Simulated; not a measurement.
# The substitutional impurity Te_F in MgF2 (P4_2/mnm) at charge +1, part 2 of 2

Wanted: the geometry of Te_F at charge +1 in MgF2 (P4_2/mnm), and the states that it brings. We take a cell of 72 host atoms with 1 F taken out and 1 Te put in.

Plane-wave PAW DFT, PBEsol; relaxation and single points of a defect supercell at fixed charge in a uniform background.

So far: The starting structure; Relaxation, PBEsol.

### Step 2. Relaxation, PBEsol (continued)

Level of this step: plane-wave PAW DFT, PBEsol; relaxation of all atoms of a defect supercell at fixed charge in a uniform background; PAW set soft_1.

The steps of the relaxation:

```tsv
step	energy less that of the first step (eV)	largest force component (eV/Å)
1	0.0000	11.2085
2	-5.2996	5.5281
3	-8.5095	2.4266
4	-9.5824	0.3132
5	-9.6035	0.2665
6	-9.6297	0.1469
7	-9.6453	0.1980
8	-9.6553	0.1691
9	-9.6986	0.4629
10	-9.8106	0.6647
11	-10.0217	0.7236
12	-10.2352	0.5580
13	-10.4324	0.2667
14	-10.4491	0.2170
15	-10.4926	0.0741
16	-10.5046	0.1043
17	-10.5086	0.0676
18	-10.5112	0.0362
19	-10.5115	0.0048
```

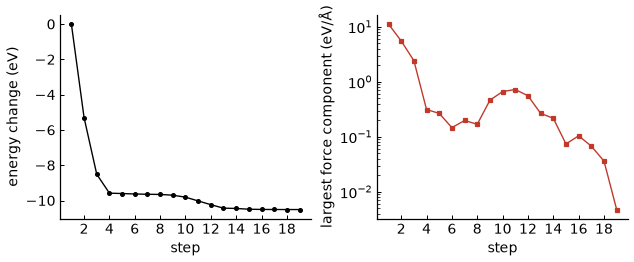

Energy and largest force along the relaxation.

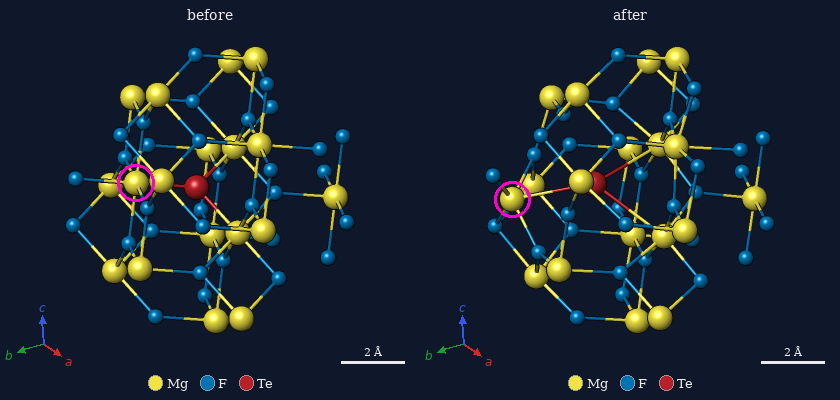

Before and after: the atoms that start within 5 Å of the centre. Mg25, which moves most, is ringed if it is among them.

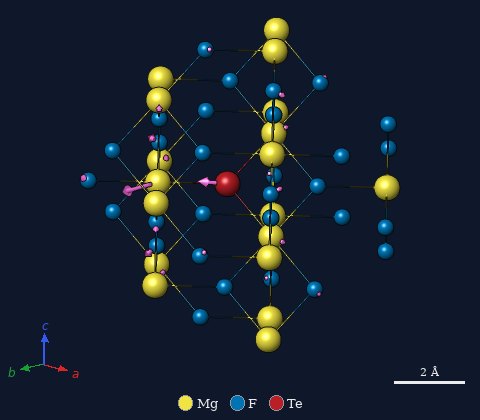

Displacements in the relaxation from the typed sites near the centre, scaled, the mean shift taken out; the longest in the cell stands for 1.74 Å.

The atoms that moved most (Å, from the sites as typed, ahead of the random displacement, the mean shift of all atoms taken out):

```tsv
atom	dx	dy	dz	length
Mg25	0.136	1.735	0.000	1.740
Te28	-0.675	0.413	0.000	0.791
F27	-0.046	0.357	-0.220	0.422
F33	-0.046	0.357	0.220	0.422
F17	0.125	-0.227	-0.137	0.293
F11	0.125	-0.226	0.137	0.293
F35	-0.091	-0.085	0.256	0.285
F29	-0.091	-0.084	-0.256	0.284
```

The largest force component ends at 0.0048 eV/Å, within the tolerance of 0.02 eV/Å. The energy fell by 10.51 eV, counted from the randomly displaced start.

Neighbours of Te28 at the end:

```tsv
atom	distance (Å)
F29	2.491
F35	2.492
Mg25	2.794
Mg62	2.811
Mg68	2.811
F27	2.865
F33	2.865
F22	3.147
F34	3.147
F12	3.152
```

### Step 3. Single point on the relaxed structure

The relaxed structure is kept and the sampling changed to a 2×2×2 shifted mesh. This run also reports how far each state near the gap is spread, and the spin density at the nuclei.

The sampling is now a 2×2×2 shifted mesh.

Input file qp1_M2.point/input.yaml:

```yaml
crystal:
  checkpoint: "../qp1_M2.relax.run"
  host: checkpoint
total_charge: 1
basis:
  ecutwfc: 420
  xc_grid: 2
hamiltonian:
  xc: pbesol
  pseudopotentials: { kind: paw, paw: { folder: soft_1 }, xc_functional: pbe }
kpoints:
  mp_grid: { grid: [2, 2, 2], shift: [0.5, 0.5, 0.5] }
magnetization:
  spin_polarized: true
  initial_magnetization: 2
  spin_locking: { lock_magnetization: hard }
scf:
  occupations: { method: fermi_dirac, width: 0.01 }
  max_iter: 60
output:
  forces: true
  eigenvalues: true
  charged_corrections:
    epsilon: [2.03, 2.03, 2.06]
    static_epsilon: [5.73, 5.73, 4.84]
    defect_position: [0.401731, 0.598269, 0.5]
  eigenstates: { localisation: true }
  populations: true
  efg: {}
  band_densities: [{ bands: [v1, v1] }, { bands: [c1, c1] }]
  write_density: true
  write_potential: true
  volumetric_format: npy
checkpoint:
  read: "../qp1_M2.relax.run"
  write: "../qp1_M2.point.run"
  compress: false
  write_wavefunctions: false
  write_every: 100000
```

Launch:

```
$ dft run input.yaml --threads 4 --pin off --max-ram 15073MiB --backend cpu --events-out ev --progress --plain --runs-dir out
```

Numbers of over 12 decimals in the logs are rounded to 6 here.

Output:

```text
[...]
crystal.checkpoint: the structure is that of <dir>, a `relax` run, at its step 19: its result, under pbesol at a charge of 1 e; 72 atoms read, 0 with a starting moment; crystal.structure_sha256 for this input is
Te: output.efg is read without spin–orbit coupling, which moves field gradients at and beside such atoms by some per cent and up to a factor of two; PAW files take it under magnetization.noncollinear and magnetization.spin_orbit
[...]
Crystal: 72 atoms, lattice volume = 791.292 Å³
Basis set: ecut = 420 eV, 15483 PW (Γ), exchange–correlation on 128×128×128 points (8 copies of the dense FFT grid, shifted against one another)
Bands: 365, of which v1, the nominal top of the filled ones, is band 292 counted from 1 (291 counted from 0)
Symmetry: 1 space group operations
[...]
k-points: 4 of 8 (time reversal used)
[...]
Stability of the state it starts from, as read at its close in the collinear treatment: not read negative (Ritz values of 1 − χ₀K, real part plus size of imaginary part, from 1.2 to 1.6, by its mixing steps under no symmetry); [...]
Starting moments: Σ|m| = 2 μB on 72 of 72 sites; this step starts from the density that it was given
[...]
iter 1 solved again at ethr=6.50e-8 eV; its pass at ethr=3.10e-3 eV (dr2=3.80e-4 eV) is discarded
[...]
SCF iter   5: F=-90531.534199 eV  HF=-90531.534199 eV  |F-HF|=6.69e-10  |Δ(HF+E_count)|=   3.23e-9  Δρ=3.27e-7 (↑2.92e-7 ↓3.27e-7)  dr2=1.83e-9  dr2_m=1.68e-10  M=2.000 μB ∫|m|=2.065 μB  ethr=1.23e-12  ⟨swp⟩=7.0  Hψ=15228  notcnv=0
SCF 1 converged in 5 iterations: F = -90531.534199 eV  dr2 = 1.83e-9
[...]
SCF converged after 5 iterations
Magnetization: 2.0000 μB (293.0000 up, 291.0000 down)
Absolute magnetization: 2.0621 μB (∫|ρ↑−ρ↓|, with the PAW one-centre terms)
[...]
Per-site moments (μB) at R_I (Å): [(4.046810665472049e-5, 0.814806), (8.762262095207798e-6, 0.816758), (0.000266729, 0.817976), [... 69 left out ...]
Free energy (F): -90531.534199 eV
[...]
Internal energy: -90531.534199 eV  (E = F + TS)
E sigma→0 (E₀):  -90531.534199 eV
Fermi energy:    6.248249 (↑ 7.955768, ↓ 6.133814) eV
[...]
--- Forces (eV/Å), atoms counted from 1 ---
  atom   1  Mg    -0.00063829     0.00034246     0.00035860
  atom   2  Mg     0.00032271    -0.00001346     0.00005673
  [... 6 atoms left out ...]
  atom   9  F      0.00006453    -0.00007022    -0.00069343
  [... 5 atoms left out ...]
  atom  15  F      0.00030708     0.00034161     0.00045690
  [... 12 atoms left out ...]
  atom  28  Te     0.00080926     0.00481290     0.00264477
  atom  29  F     -0.00323199     0.00033192    -0.00120934
  [... 5 atoms left out ...]
  atom  35  F     -0.00062016     0.00154649    -0.00137634
  [... 12 atoms left out ...]
  atom  48  F      0.00199450     0.00051489    -0.00005688
  [... 13 atoms left out ...]
  atom  62  Mg     0.00216743    -0.00079127    -0.00295348
  [... 2 atoms left out ...]
  atom  65  F      0.00050478     0.00009896     0.00089592
  [... 2 atoms left out ...]
  atom  68  Mg     0.00158214    -0.00013755     0.00229810
  [... 2 atoms left out ...]
  atom  71  F      0.00091554     0.00020557    -0.00045898
  [... 1 atom left out ...]
  max |Σ_I F_I| component: 2.29e-5 eV/Å
--- PAW observables at the nuclei: V_zz in 10²¹ V/m², potentials from the cell's mean, atoms counted from 1 ---
  [... 16 lines on atoms farther from the defect left out ...]
  atom   9  F  V_zz =    -5.058164   η = 0.4044   by run symmetry: allowed
            electrostatic potential = -735.795966 V   contact ρ = 3114.918704 e/Å³   contact ρ_s (e/Å³): all electrons +0.065030, valence +0.082303
  [... 10 lines on atoms farther from the defect left out ...]
  atom  15  F  V_zz =    -5.058457   η = 0.4041   by run symmetry: allowed
[...]
atom  28  Te V_zz =   -85.136619   η = 0.0211   by run symmetry: allowed
[...]
atom  29  F  V_zz =    -5.513371   η = 0.3941   by run symmetry: allowed
[...]
atom  35  F  V_zz =    -5.509339   η = 0.3956   by run symmetry: allowed
[...]
atom  48  F  V_zz =    -5.218638   η = 0.0339   by run symmetry: allowed
[...]
atom  62  Mg V_zz =    +0.793313   η = 0.1910   by run symmetry: allowed
[...]
atom  65  F  V_zz =    -4.786413   η = 0.3415   by run symmetry: allowed
[...]
atom  68  Mg V_zz =    +0.793731   η = 0.1908   by run symmetry: allowed
[...]
atom  71  F  V_zz =    -4.786435   η = 0.3418   by run symmetry: allowed
[...]
F Makov-Payne    = n/a  (the rows are of the electrons' constant alone; dft place-levels tells what screens the charge)
[...]
--- Band table (eV; the first three rows and the last of 8) ---
[...]
[... further k-points left out ...]
--- Löwdin populations: 72 sites ---
  site symbol       q [e]    m [muB]
     0     Mg      8.3428     0.0002
     1     Mg      8.3417     0.0000
  [... 6 atoms left out ...]
     8      F      7.7716     0.0065
  [... 5 atoms left out ...]
    14      F      7.7716     0.0065
  [... 12 atoms left out ...]
    27     Te     15.9493     1.5827
    28      F      7.7110     0.1037
  [... 5 atoms left out ...]
    34      F      7.7111     0.1035
  [... 12 atoms left out ...]
    47      F      7.7726     0.0028
  [... 13 atoms left out ...]
    61     Mg      8.3838     0.0132
  [... 2 atoms left out ...]
    64      F      7.7701     0.0108
  [... 2 atoms left out ...]
    67     Mg      8.3838     0.0132
  [... 2 atoms left out ...]
    70      F      7.7701     0.0108
  [... 1 atom left out ...]
  spilling = 0.004317 (of n_electrons = 584.000000)
--- Band densities, each state counted as filled ---
  window                                       electrons  max residual (eV)  cut levels
  bands: [v1, v1]                    1.000000 + 1.000000             2.5e-4           0
  bands: [c1, c1]                    1.000000 + 1.000000             2.6e-4           0
```

It took 3.6 min on 4 threads of Arm Neoverse V1, shared host; peak memory 5.3 GiB; 14 min of CPU time.

Reading the cycles: dr2 is the Hartree energy of the density residual (eV), the measure of convergence; HF is the Harris–Foulkes estimate of the energy, which meets the free energy F at convergence.

Under PBEsol at a 2×2×2 shifted mesh the largest force component on this structure is 0.00 eV/Å.

From eigenstates.tsv, first k-point; energies on the run's zero. The participation number counts the atoms that a state is spread over, of 72; bands count from 0.

```tsv
spin	band	energy (eV)	occupation	participation	largest share on	share
down	285	2.389	1.00	18.5	F3	0.11
down	286	2.480	1.00	16.8	F41	0.15
down	287	2.515	1.00	20.6	F57	0.11
down	288	2.575	1.00	6.0	F35	0.32
down	289	2.683	1.00	17.4	F29	0.14
down	290	5.472	1.00	3.2	Te28	0.54
down	291	6.796	0.00	3.0	Te28	0.56
down	292	6.912	0.00	2.7	Te28	0.60
down	293	10.234	0.00	64.2	F17	0.03
down	294	11.377	0.00	54.6	F11	0.04
down	295	11.502	0.00	57.1	F18	0.03
up	287	2.494	1.00	21.2	F57	0.11
up	288	2.512	1.00	7.0	F35	0.28
up	289	2.648	1.00	22.1	F29	0.09
up	290	5.055	1.00	3.2	Te28	0.54
up	291	5.625	1.00	3.1	Te28	0.55
up	292	5.699	1.00	2.7	Te28	0.59
up	293	10.208	0.00	64.3	Mg25	0.03
up	294	11.354	0.00	54.6	F11	0.04
up	295	11.472	0.00	57.9	F18	0.03
up	296	11.601	0.00	57.1	F45	0.04
up	297	12.237	0.00	43.4	Te28	0.06
```

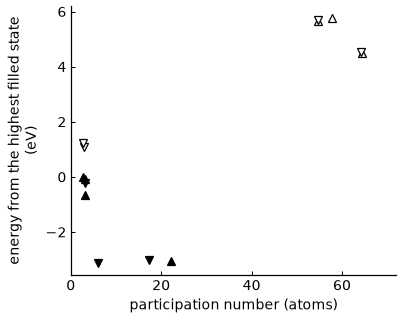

States next to the filling edge at the first k-point: energy against spread. Filled marks are occupied, open marks empty; triangles up and down are the spins.

Under PBEsol at the first k-point of a 2×2×2 shifted mesh, the highest filled state is spin up, spread over 3 of 72 atoms, and the lowest empty one, 1.10 eV above it, is spin down, spread over 3 of 72 atoms.

Löwdin populations of the atoms near the centre, and their excess over far atoms of the same element, which can also hold differences between inequivalent host sites (the log counts sites from 0):

```tsv
atom	distance from the centre (Å)	electrons	excess
Te28	0.79	15.949	-
Mg62	2.23	8.384	0.041
Mg68	2.23	8.384	0.041
F48	2.62	7.773	-0.001
F65	2.81	7.770	-0.004
F71	2.81	7.770	-0.004
F9	2.90	7.772	-0.002
F15	2.90	7.772	-0.002
```

The largest moments in the atoms' spheres: Te28 0.62, F29 0.10, F35 0.10, F22 0.02, F34 0.02, F27 0.02 μB.

Contact couplings A = (2/3) μ0 ge μB gN μN ρs / (2S h), for each element's most abundant magnetic isotope:

```tsv
atom	isotope	distance from the centre (Å)	contact spin density (e/Å³)	A (MHz)
F29	19F	3.03	0.888	276.7
F35	19F	3.03	0.885	276.0
Te28	125Te	0.79	1.85	-195.3
F22	19F	3.04	0.253	78.9
F34	19F	3.04	0.253	78.8
F27	19F	3.24	0.164	51.1
F33	19F	3.25	0.163	51.0
F71	19F	2.81	0.161	50.3
F65	19F	2.81	0.161	50.3
F12	19F	3.41	0.154	48.1
```

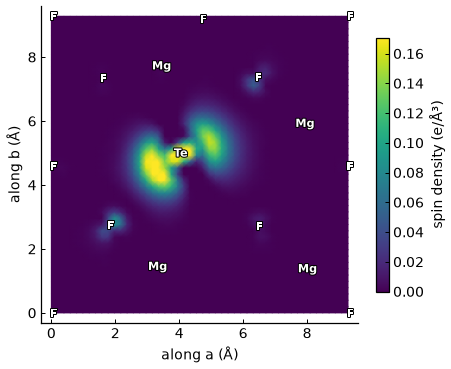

Spin density in the ab plane at fractional z = 0.500, through the centre, with atoms of Mg and F and Te within 0.45 Å of it.

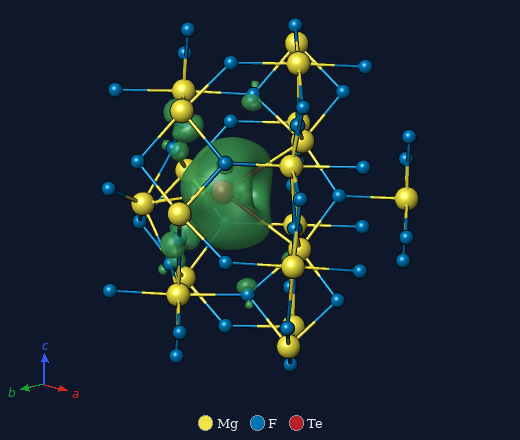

Surface of spin density = 0.04 e/Å³, which holds about 70 % of the integral of its size. Atoms within 5.5 Å of the centre are drawn.

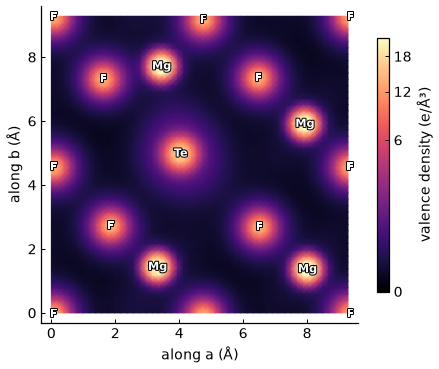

Valence density in the ab plane at fractional z = 0.500, through the centre, with atoms of Mg and F and Te within 0.45 Å of it. It is the smooth field of the valence electrons, not physical close to the nuclei. The colour scale is stretched toward low values.

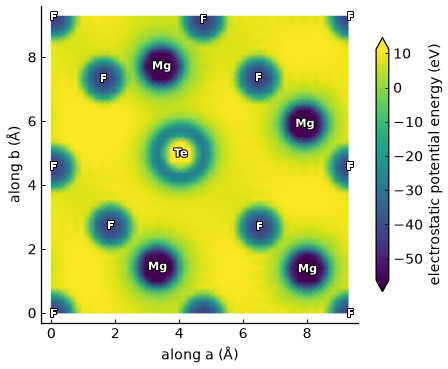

Electrostatic potential energy in the ab plane at fractional z = 0.500, through the centre, with atoms of Mg and F and Te within 0.45 Å of it. With pseudopotentials it is smooth inside the atoms' cores, unlike the true potential.

### Step 4. Summary of results

```
charge                                                                 : +1
total moment                                                           : 2.00 μB, locked in the input
energy gained in the first finished relaxation of this state as set up : 10.51 eV, from the randomly displaced start
largest displacement from the ideal sites                              : 1.74 Å
neighbours of Te28                                                     : F 2.49, F 2.49, Mg 2.79, Mg 2.81, Mg 2.81, F 2.86, F 2.87 Å
move of Te28 off its site                                              : 0.79 Å
highest filled state at the first k-point                              : spin up, spread over 3 of 72 atoms
lowest empty state at the first k-point                                : 1.10 eV above it, spin down, spread over 3 of 72 atoms
largest contact hyperfine coupling                                     : 277 MHz (19F, F29)
```

In words: At charge +1 the cell relaxes by 10.51 eV from its start (a figure that depends in part on that start) in its first finished relaxation; after the last one (PBEsol) atoms stand up to 1.74 Å from the ideal sites; at the first k-point the highest filled state is spread over 3 of 72 atoms and the lowest empty one lies 1.10 eV above it. The energy fell by 10.512 eV from the randomly displaced start; against the sites as typed, Mg25 ends farthest off, by 1.74 Å, once the mean shift is taken out. Te28 ends 0.79 Å from where it was put, so the defect's name tells the start alone. Limits: PBEsol makes the gap too small and tends to spread out bound carriers; spin–orbit coupling, which can matter with heavy atoms, is left out.

[Logs are printed without paths, hosts, clocks, repeated set-up lines and the standing remarks that a program may print on its own settings, such as how far it seeks lower states.]

[Hosts, paths, dates, database ids (printed as entryN), source tags and the programs' standing remarks are cut or masked in the printed files.]

[A defect's name tells the site on which it was built; relaxed atoms can leave that site.]

[For some hosts the program warned that the k-mesh of the response run may be too coarse for force constants and the static dielectric constant; such warnings are not shown here.]
